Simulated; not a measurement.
# Structure of TlFe₃Te₃

TlFe₃Te₃ in the hexagonal space group P6₃/m, with a = 9.218 Å and c = 4.172 Å. Cell and atoms were relaxed with PBE with D4 dispersion.

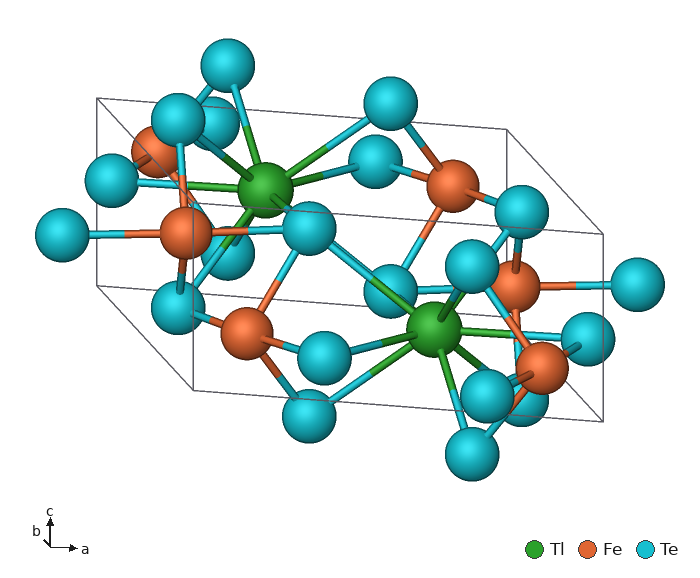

Thin lines mark the conventional cell. Atoms beyond the cell are drawn where they complete the neighbours of those inside.

Each Tl has nine Te neighbours, 3.41–3.46 Å away, at the corners of a tricapped trigonal prism. Each Fe has four Te neighbours, 2.66–2.68 Å away. Each Te is bound to four Fe and three Tl. The bonds link all atoms into one three-dimensional net.

The conventional cell holds 2 formula units in 307.0 Å³, which makes a density of 8.16 g/cm³.

Cost of the run (cell relaxation, PBE+D4, spin-polarised, TlFe3Te3, 14 atoms, k-mesh 6×6×8, cutoff 420 eV): 14 min of wall time on 4 threads of Arm Neoverse V1, shared host.
